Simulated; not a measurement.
# Kohn anomalies in ZnNi (Pm-3m), part 2 of 2

Aim: see how the phonons of ZnNi (Pm-3m) along the first symmetry line respond to the electronic smearing. The first relaxation steps of the session are not shown, so no cell shown is the starting entry, unless a step says so.

DFT PBEsol, scalar-relativistic, plane waves, PAW; PAW set soft_1.

So far. Step 2 (Relaxing cell and atoms): The largest force is now zero by symmetry and the largest stress component 0.034 GPa, small enough for phonons. Step 4 (Phonons along a line: Fermi–Dirac smearing of 0.25 eV): Against step 3 (now smearing width 0.25 eV), the free energy moves by -43.4 meV an atom. The relaxed cell has a = 2.841 Å (conventional setting).

## (5) Wavevectors along a line: Fermi–Dirac smearing of 0.04 eV (continued)

Each wavevector solved by linear response. Frequency against |q| along the line:

```tsv
|q| along the line (Å⁻¹)	mode 1 = mode 2 (cm⁻¹)	mode 3 (cm⁻¹)	mode 4 (cm⁻¹)	mode 5 (cm⁻¹)	mode 6 (cm⁻¹)
0.000	0	0	252	252	252
0.553	104	124	234	234	242
1.106	179	190	190	202	215
```

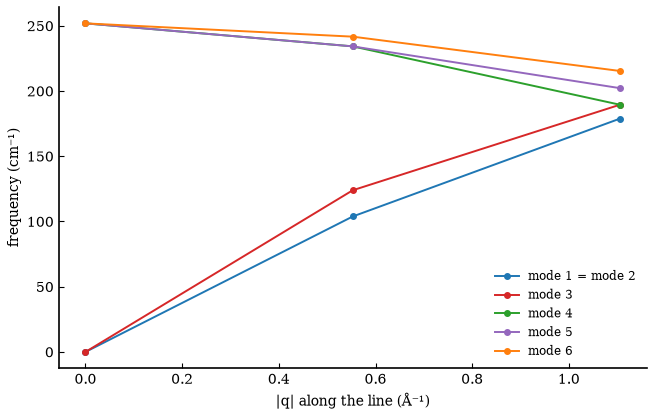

Frequency against |q| along the line.

Against step 3 (now smearing width 0.04 eV), the free energy moves by +8.0 meV an atom.

## (6) Wavevectors along a line: Methfessel–Paxton smearing of 0.2 eV

Each wavevector is solved by itself, so no interpolation smooths a dip of the branch.

Input file input.yaml:

```yaml
crystal:
  lattice:
    - [2.8411582147, 0.0, 0.0]
    - [0.0, 2.8411582147, 0.0]
    - [0.0, 0.0, 2.8411582147]
  atoms:
    - { symbol: Zn, position: [0.5, 0.5, 0.5] }
    - { symbol: Ni, position: [0.0, 0.0, 0.0] }
kpoints:
  mp_grid: { grid: [20, 20, 20] }
hamiltonian:
  xc: pbesol
  pseudopotentials: { kind: paw, paw: { folder: soft_1 }, xc_functional: pbe }
scf:
  occupations: { method: methfessel_paxton, width: 0.2 }
output:
  eigenvalues: true
phonons:
  method: dfpt
  qpoints: [[0, 0, 0], [0.0, 0.25, 0.0], [0.0, 0.5, 0.0]]
```

Command:

```bash
> dft run input.yaml --threads 4 --pin off --max-ram 12288MiB --backend cpu --events-out ev --progress --plain --runs-dir out
```

Numbers of over 12 decimals in the logs are rounded to 6 here.

The program printed:

```text
[...]
Crystal: 2 atoms, lattice volume = 22.934 Å³
Basis set: ecut = 420 eV, 461 PW (Γ), exchange–correlation on 40×40×40 points (8 copies of the dense FFT grid, shifted against one another)
Bands: 19, of which v1, the nominal top of the filled ones, is band 15 counted from 1 (14 counted from 0)
Symmetry: 48 space group operations
k-points: 286 of 8000
[...]
SCF iter   1: F=—  HF=-9086.944098 eV  |F-HF|=—  |Δ(HF+E_count)|=         —  Δρ=1.20e-1  dr2=3.13e0  ethr=3.10e-3  ⟨swp⟩=5.0  Hψ=26994  notcnv=0
[...]
SCF iter  10: F=-9086.406155 eV  HF=-9086.406155 eV  |F-HF|=0.00e0  |Δ(HF+E_count)|=  5.28e-11  S|Δr|=    0.00e0  Δρ=7.11e-8  dr2=7.07e-13  ethr=1.00e-12  ⟨swp⟩=5.6  Hψ=28943  notcnv=0
SCF 1 converged in 10 iterations: F = -9086.406155 eV  dr2 = 7.07e-13
[...]
SCF converged after 10 iterations
Stability not checked: this state was not tested for a lower state beside it, because cold or Methfessel-Paxton smearing, or corrected tetrahedra, fill the levels in a way that the test cannot read (fill_not_monotonic; see scf.lower_state_search)
Free energy (F): -9086.406155 eV
[...]
Internal energy: -9086.402784 eV  (E = F + TS)
E sigma→0 (E₀):  -9086.405312 eV
Entropy (-TS):   -0.003370 eV (-1.685 meV/atom)
Fermi energy:    15.745995 eV
[...]
--- Band table (eV; the first three rows and the last of 286) ---
  k-point 0: bands = [... 11 lower, 13.4516, 14.7829, 14.7829, 14.7829, 23.0766, 23.0766, 23.0766, 28.6836]
  k-point 1: bands = [... 11 lower, 13.4550, 14.7576, 14.7576, 14.7805, 22.6342, 23.1601, 23.1601, 28.7024]
  k-point 2: bands = [... 11 lower, 13.4621, 14.6858, 14.6858, 14.7734, 21.6011, 23.4062, 23.4062, 28.7590]
  k-point 285: bands = [... 11 lower, 12.3021, 15.1323, 15.1323, 20.7966, 21.2375, 21.2375, 21.2375, 21.8623]
[...]
ASR residual: 2.607e-5 → 0.000e0 eV/Å²; symmetrization residual: 9.595e-7 eV/Å²
  ASR residual per site (eV/Å²): 2.61e-5 1.20e-6
  Γ frequencies (cm⁻¹): 0.00 0.00 0.00 251.82 251.82 251.82
[...]
--- Phonons (arbitrary-q DFPT): 3 explicit q-points ---
[...]
```

The job ended after 2.7 min (4 threads of Arm Neoverse V1, shared host; peak memory 3.2 GiB; 10 min of CPU time).

Each wavevector solved by linear response. The frequency by |q| along the line:

```tsv
|q| along the line (Å⁻¹)	mode 1 = mode 2 (cm⁻¹)	mode 3 (cm⁻¹)	mode 4 (cm⁻¹)	mode 5 (cm⁻¹)	mode 6 (cm⁻¹)
0.000	0	0	252	252	252
0.553	104	124	234	234	242
1.106	179	190	190	202	216
```

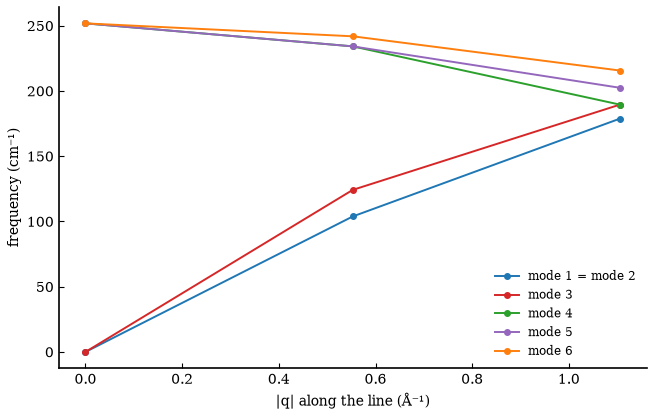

Frequency against |q| along the line.

Against step 3 (now occupations Methfessel-Paxton and smearing width 0.2 eV), the free energy moves by +9.3 meV an atom.

## (7) Smearing and the soft branch

Lowest frequency against |q| along the line:

```tsv
|q| along the line (Å⁻¹)	fermi dirac 0.1 eV, k 20x20x20 (cm⁻¹)	fermi dirac 0.25 eV, k 20x20x20 (cm⁻¹)	fermi dirac 0.04 eV, k 20x20x20 (cm⁻¹)	methfessel paxton 0.2 eV, k 20x20x20 (cm⁻¹)
0.000	0	0	0	0
0.553	104	104	104	104
1.106	179	179	179	179
```

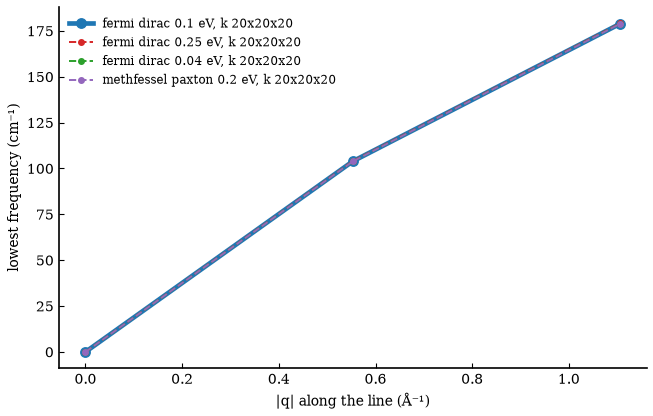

Lowest frequency against |q| along the line.

## (8) Outcome

```
phonon run of the rows without a label of their own              : PBEsol, k 20×20×20
lowest branch at the last solved point, Fermi–Dirac 0.1 eV       : 179 cm⁻¹ at |q| = 1.11 Å⁻¹
lowest branch at the last solved point, Fermi–Dirac 0.25 eV      : 179 cm⁻¹ at |q| = 1.11 Å⁻¹
lowest branch at the last solved point, Fermi–Dirac 0.04 eV      : 179 cm⁻¹ at |q| = 1.11 Å⁻¹
lowest branch at the last solved point, Methfessel–Paxton 0.2 eV : 179 cm⁻¹ at |q| = 1.11 Å⁻¹
```

In words: No branch softens by more than 4 % of the top frequency as the smearing narrows, so no anomaly that hangs on the smearing shows at these points. The line holds 3 wavevectors, so a narrow dip between them would be missed. Between Fermi–Dirac 0.25 eV and Fermi–Dirac 0.04 eV the largest change, with modes counted by rank of frequency, is in mode 5 at |q| = 1.11 Å⁻¹, from 201 to 202 cm⁻¹; the branches hardly feel the smearing. Where branches cross, a count by rank can hide a softening. At the narrowest width the k mesh may not resolve the Fermi surface, so part of the change can be mesh noise. The PAW files were made for PBE; under other functionals the run regenerates their frozen core.

[Logs are printed without paths, hosts, clocks, repeated set-up lines and the standing remarks that a program may print on its own settings, such as how far it seeks lower states.]

[Hosts, paths, dates, database ids (printed as entryN), source tags and the programs' standing remarks are cut or masked in the printed files.]
